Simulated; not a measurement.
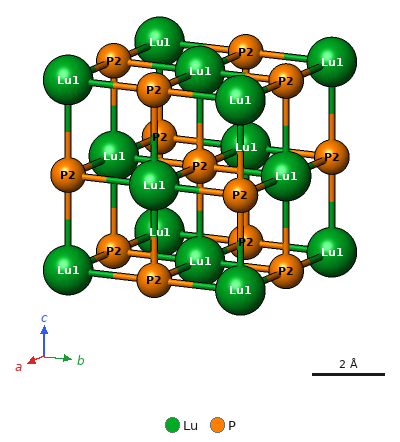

*The structure as given in the input (ball-and-stick view of the cell 4 times as large as that of the calculation, set on its symmetry axes, seen at an oblique angle; atoms are numbered from 1 in the order of the input).*

## Single-point calculation, with input and output: LuP

- system: LuP (2 atoms in the cell)
- method: DFT, PBEsol, PAW with the program's default frozen-core files, scalar-relativistic; levels and slopes on a fine mesh, independent-particle optical spectra, no spin polarisation

The structure derives from a Materials Project entry. It belongs to a series of runs on one base structure; here: PAW files in place of LAPW. Figures and captions count atoms from 1; the log counts them from 0 in places.

### What the program printed
```
Engine: dft, x86_64-unknown-linux-gnu
Pseudopotentials: kind: paw
Pseudopotential: Lu, paw, valence charge 25, recommended cutoff 420 eV (normal), Lu.paw
Pseudopotential: P, paw, valence charge 5, recommended cutoff 420 eV (normal), P.paw
Functional definition: PBEsol
  exchange = pbesol_x
  correlation = pbesol_c
Crystal: 2 atoms, lattice volume = 40.407 Å³
Basis set: ecut = 420 eV, 749 PW (Γ), exchange–correlation on 54×54×54 points (8 copies of the dense FFT grid, shifted against one another)
Bands: 19, of which v1, the nominal top of the filled ones, is band 15 counted from 1 (14 counted from 0)
Symmetry: 48 space group operations
Space group: Fm-3m (ITA 225), of the structure as read, at distance tolerance 3.4e-5 Å
k-points: 72 of 1728
Non-local potential: Lu, projectors of the file, l = 0: 3, l = 1: 2, l = 2: 2, l = 3: 3
Non-local potential: P, projectors of the file, l = 0: 2, l = 1: 2, l = 2: 2
PAW form: soft (Blöchl's): semilocal exchange-correlation on the pseudo side does not see the compensation charge
PAW frozen core: Lu, regenerated for the run's functional, and the local potential with it (the file was generated under x = pbe(κ = 0.804, μ = 0.2195149727645171), c = pbe(β = 0.06672455060314922))
PAW frozen core: P, regenerated for the run's functional, and the local potential with it (the file was generated under x = pbe(κ = 0.804, μ = 0.2195149727645171), c = pbe(β = 0.06672455060314922))
PAW one-centre angular grid: Lu, 590 points (default); XC on 64 Gauss nodes
PAW one-centre angular grid: P, 110 points (default); XC on 64 Gauss nodes
Initial density: superposition of atomic densities (neutral atoms: chi_scale 0, normalization atom), corrected by the library's trained network
Initial wavefunctions: pseudopotential atomic-orbital guess
Functional: x = pbesol(κ = 0.804, μ = 0.12345679012345678), c = pbesol(β = 0.046)
SCF iter   1: F=—  HF=-15354.751456 eV  |F-HF|=—  |Δ(HF+E_count)|=         —  Δρ=3.65e-3  dr2=9.09e-3  ethr=1.77e-3  ⟨swp⟩=5.6  Hψ=7849  notcnv=0
preconditioner: auto → Kerker (q_TF=auto, 2.596 Å⁻¹)  [metal: Δε(μ)=0.152 eV  Ē_g=12.943 eV  σ=0.100 eV  W_gap=0.35  n_scr=14 (ndim 8)  ℏωp=30.9 eV  f_vac=0.000  D(μ)=0.24/eV (n_scr^D=0)]
SCF iter   2: F=—  HF=-15354.748137 eV  |F-HF|=—  |Δ(HF+E_count)|=   3.32e-3  Δρ=2.00e-3  dr2=2.80e-3  ethr=3.03e-5  ⟨swp⟩=2.2  Hψ=3102  notcnv=0
SCF iter   3: F=—  HF=-15354.747983 eV  |F-HF|=—  |Δ(HF+E_count)|=   1.54e-4  Δρ=1.19e-3  dr2=3.80e-4  ethr=9.35e-6  ⟨swp⟩=3.0  Hψ=3050  notcnv=0
SCF iter   4: F=—  HF=-15354.747422 eV  |F-HF|=—  |Δ(HF+E_count)|=   5.61e-4  Δρ=2.96e-4  dr2=1.83e-5  ethr=1.27e-6  ⟨swp⟩=3.2  Hψ=3199  notcnv=0
SCF iter   5: F=—  HF=-15354.747419 eV  |F-HF|=—  |Δ(HF+E_count)|=   3.54e-6  Δρ=1.01e-4  dr2=2.76e-6  ethr=6.11e-8  ⟨swp⟩=2.6  Hψ=2637  notcnv=0
SCF iter   6: F=—  HF=-15354.747419 eV  |F-HF|=—  |Δ(HF+E_count)|=   8.27e-8  Δρ=3.41e-5  dr2=2.74e-7  ethr=9.20e-9  ⟨swp⟩=2.0  Hψ=2214  notcnv=0
SCF iter   7: F=—  HF=-15354.747419 eV  |F-HF|=—  |Δ(HF+E_count)|=   2.08e-8  Δρ=5.18e-6  dr2=8.81e-9  ethr=9.13e-10  ⟨swp⟩=2.2  Hψ=2437  notcnv=0
SCF iter   8: F=—  HF=-15354.747419 eV  |F-HF|=—  |Δ(HF+E_count)|=   3.29e-9  Δρ=1.80e-6  dr2=1.29e-9  ethr=2.94e-11  ⟨swp⟩=2.9  Hψ=2609  notcnv=0
SCF iter   9: F=—  HF=-15354.747419 eV  |F-HF|=—  |Δ(HF+E_count)|=  1.24e-10  Δρ=1.27e-6  dr2=2.99e-10  ethr=4.31e-12  ⟨swp⟩=3.3  Hψ=3047  notcnv=0
SCF iter  10: F=-15354.747419 eV  HF=-15354.747419 eV  |F-HF|=0.00e0  |Δ(HF+E_count)|=  7.64e-11  Δρ=7.50e-8  dr2=1.53e-12  ethr=1.00e-12  ⟨swp⟩=7.2  Hψ=10800  notcnv=0
SCF 1 converged in 10 iterations: F = -15354.747419 eV  dr2 = 1.53e-12
  greatest PAW one-centre occupation: 0.998 electrons in one spin orbital (limit 2), on the Lu atom at site 0 (counted from 0), in its partial waves of l = 0
```

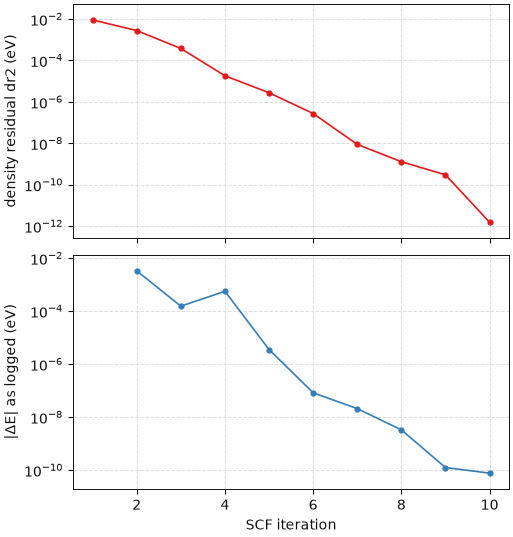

*Convergence of the self-consistent field: density residual dr2 and size of the energy change against the SCF iteration.*

The residual falls at every step.

```
NSCF: frozen V_eff on 145 k-points
Optics k sum: 0 of 145 k-points
Optics k sum: 8 of 145 k-points
Optics k sum: 15 of 145 k-points
Optics k sum: 22 of 145 k-points
Optics k sum: 29 of 145 k-points
Optics k sum: 37 of 145 k-points
Optics k sum: 44 of 145 k-points
Optics k sum: 51 of 145 k-points
Optics k sum: 58 of 145 k-points
Optics k sum: 66 of 145 k-points
Optics k sum: 73 of 145 k-points
Optics k sum: 80 of 145 k-points
Optics k sum: 87 of 145 k-points
Optics k sum: 95 of 145 k-points
Optics k sum: 102 of 145 k-points
Optics k sum: 109 of 145 k-points
Optics k sum: 116 of 145 k-points
Optics k sum: 124 of 145 k-points
Optics k sum: 131 of 145 k-points
Optics k sum: 138 of 145 k-points
Optics k sum: 145 of 145 k-points
Optics k sum: 0 of 145 k-points
Optics k sum: 8 of 145 k-points
Optics k sum: 15 of 145 k-points
Optics k sum: 22 of 145 k-points
Optics k sum: 29 of 145 k-points
Optics k sum: 37 of 145 k-points
Optics k sum: 44 of 145 k-points
Optics k sum: 51 of 145 k-points
Optics k sum: 58 of 145 k-points
Optics k sum: 66 of 145 k-points
Optics k sum: 73 of 145 k-points
Optics k sum: 80 of 145 k-points
Optics k sum: 87 of 145 k-points
Optics k sum: 95 of 145 k-points
Optics k sum: 102 of 145 k-points
Optics k sum: 109 of 145 k-points
Optics k sum: 116 of 145 k-points
Optics k sum: 124 of 145 k-points
Optics k sum: 131 of 145 k-points
Optics k sum: 138 of 145 k-points
Optics k sum: 145 of 145 k-points
Optics k sum: 0 of 145 k-points
Optics k sum: 8 of 145 k-points
Optics k sum: 15 of 145 k-points
Optics k sum: 22 of 145 k-points
Optics k sum: 29 of 145 k-points
Optics k sum: 37 of 145 k-points
Optics k sum: 44 of 145 k-points
Optics k sum: 51 of 145 k-points
Optics k sum: 58 of 145 k-points
Optics k sum: 66 of 145 k-points
Optics k sum: 73 of 145 k-points
Optics k sum: 80 of 145 k-points
Optics k sum: 87 of 145 k-points
Optics k sum: 95 of 145 k-points
Optics k sum: 102 of 145 k-points
Optics k sum: 109 of 145 k-points
Optics k sum: 116 of 145 k-points
Optics k sum: 124 of 145 k-points
Optics k sum: 131 of 145 k-points
Optics k sum: 138 of 145 k-points
Optics k sum: 145 of 145 k-points
NSCF: frozen V_eff on 145 k-points
output.optics: what the bands over the 43 summed would add to eps1, eps2 and the energy-loss function is held between a lower and an upper bound (7 Lanczos steps). eps1, eps2 and their loss function (loss_summed_bands) are given on every row as the summed bands alone make them. Along an axis, on a row where the two bounds hold the loss function to about 1 % of the greater of itself and 0.5 % of |1/eps|, its cell (loss_completed) is given, with the completed eps1 and eps2 that it is formed of (a cell that is left empty reads nan in the table and null in the record). The two bounds hold it so along every axis on all 100 rows up to 20.000 eV. The run works to bound the rows up to 20.000 eV and no higher ones: a peak of the loss function over that energy may be left empty with no warning. To have the run work for it, set output.optics.bands.spectra_wanted_up_to to a higher energy. perfect_screening_sum, loss_f_sum_n_eff and, beside carriers, perfect_screening_limit are those of loss_summed_bands: over the bounded function the two sums would run over rows that are not all bounded, and lack what the bands left out lay past the top of the energy grid. Bounded is said of the bands left out alone, which are those that the basis at basis.ecutwfc holds: it says nothing of that cutoff, of the k-point mesh, of what the sum inside its cells errs by (eps2_relative_error), of the factors of all_electron_strengths, nor of how far the SCF is converged. The bands left out are taken at the k-points, and what their mean over the points' cells stands off that by is in neither bound: the run's estimate of it, which the test of a row counts in, is 0.02 % of |eps| at the most among the values given; where the mean stood off by over 0.5 % the points' spread read 0.1 to 3 times that
SCF converged after 10 iterations
Free energy (F): -15354.747419 eV
Harris-Foulkes:  -15354.747419 eV  (|F-HF|=0.00e0)
Internal energy: -15354.739509 eV  (E = F + TS)
E sigma→0 (E₀):  -15354.743464 eV
Entropy (-TS):   -0.007909 eV (-3.955 meV/atom)
Fermi energy:    13.022740 eV
--- Per-component energies (eV) ---
  E_band       = 28.946075
  E_kinetic    = 493.050010
  E_local      = -7051.472741  (includes V_loc(G=0)·N_el)
  E_nonlocal   = 614.739164
  E_hartree    = 2975.807009
  E_xc         = -279.997977
  E_vxc        = -321.476670  (∫ρ·V_xc dr)
  E_paw        = -7808.985558  (= ΣΔE_a)
  E_vpaw       = 342.492291  (= ΣTr[D̂ρ^β])
  E_aug_tail   = 0.000036  (compensation charges beyond the density's cutoff)
  E_ewald      = -4299.117716
  E_core_change = 1.238264  (= ΣΔE_core)
  E_smearing   = -0.007909  (= −TS)
  E_closure    = -0.000000  (closes the sum)
  Σ components = -15354.747419   (vs F -15354.747419, Δ=0.00e0)
--- Forces (eV/Å), atoms counted from 1 ---
  atom   1  Lu    -0.00000000     0.00000000     0.00000000
  atom   2  P      0.00000000    -0.00000000     0.00000000
  max |Σ_I F_I| component: 1.76e-30 eV/Å
--- Stress (GPa, compression-positive) ---
       -0.020547       0.000000      -0.000000
       -0.000000      -0.020547      -0.000000
        0.000000      -0.000000      -0.020547
  P = ⅓ Tr σ = -0.0205 GPa (-0.205 kbar)
--- Band table (eV; the first three rows and the last of 72) ---
  k-point 0: bands = ["-42.4388", "-13.0885", "-13.0885", "-13.0885", "1.7849", "8.6536", "8.6536", "8.6536", "8.7174", "8.7798", "8.7798", "8.7798", "13.7323", "13.7323", "13.7323", "14.5774", "14.5774", "14.5774", "15.4820"]
  k-point 1: bands = ["-42.4383", "-13.1039", "-13.0902", "-13.0902", "1.8906", "8.6484", "8.6582", "8.6582", "8.7192", "8.7763", "8.7763", "8.7799", "12.9056", "13.2089", "13.2089", "14.7850", "14.7850", "14.9439", "16.0724"]
  k-point 2: bands = ["-42.4371", "-13.1455", "-13.0946", "-13.0946", "2.1959", "8.6322", "8.6722", "8.6722", "8.7241", "8.7672", "8.7672", "8.7802", "11.6234", "12.4326", "12.4326", "15.1906", "15.1906", "15.2208", "17.2528"]
  k-point 71: bands = ["-42.4297", "-13.2200", "-13.2200", "-13.1700", "3.7117", "8.6676", "8.7204", "8.7204", "8.7512", "8.7512", "8.7643", "8.7759", "10.3013", "10.3013", "10.3643", "16.3107", "16.3107", "16.7597", "18.9755"]
--- Fermi surface from the table of eigenstates, both spin states counted (twice the sheets' area in a run without spin) ---
  How far the three rows differ hints at the mesh's error and does not bound it.
  reading                E - E_F (eV)   area (Å⁻²)  resistivity times mean free path along x, y, z (Ω·m²), under one mean free path over the surface
  by tetrahedra                0.0095        6.623  4.6158e-15  4.6158e-15  4.6158e-15
  by the states' slopes       -0.0058        7.355  4.1564e-15  4.1564e-15  4.1564e-15
  on every second point        0.0573        3.856  7.9289e-15  7.9289e-15  7.9289e-15
```

The run was set up as follows.

### Input file
```yaml
crystal:
  lattice:
    - [0.0, 2.72359338473, 2.72359338473]
    - [2.72359338473, 0.0, 2.72359338473]
    - [2.72359338473, 2.72359338473, 0.0]
  atoms:
    - { symbol: Lu, position: [0.0, 0.0, 0.0] }
    - { symbol: P, position: [0.5, 0.5, 0.5] }
kpoints:
  mp_grid: { grid: [12, 12, 12] }
scf:
  occupations: { method: fermi_dirac, width: 0.1 }
hamiltonian:
  xc: pbesol
  pseudopotentials: { kind: paw }
output:
  forces: true
  stress: true
  eigenvalues: true
  eigenstates:
    nscf_kmesh: { grid: [16, 16, 16] }
    de_dk: true
    e_range: [-14, 14]
  optics:
    e_range: [0, 20]
    de: 0.2
    sigma: 0.15
    bands: { spectra_wanted_up_to: 20 }
    nscf_kmesh: { grid: [16, 16, 16] }
    drude_damping: 0.05
checkpoint:
  write: ck
  write_wavefunctions: false
```

Launch command:
```bash
dft run input.yaml --threads 1 --pin off --max-ram 3072MiB --backend cpu --events-out ev --progress --plain --runs-dir out
```

### Key numbers

```json
{"quantity": "outcome", "value": "converged"}
{"quantity": "space group (tolerance 0.01 Å)", "value": "Fm-3m (225)"}
{"quantity": "electrons treated", "value": "30"}
{"quantity": "free energy", "value": "−15354.7474 eV"}
{"quantity": "Fermi energy", "value": "13.023 eV"}
{"quantity": "pressure", "value": "−0.02 GPa"}
{"quantity": "largest force (length of the vector)", "value": "under 0.001 eV/Å"}
{"quantity": "hardware", "value": "1 thread of Intel Xeon (Granite Rapids), 64 GiB of memory available, shared host"}
{"quantity": "wall time", "value": "47 s"}
{"quantity": "peak memory", "value": "1.3 GiB"}
```

### Notes

Warnings of the run: the optical spectrum is taken on partly filled bands.
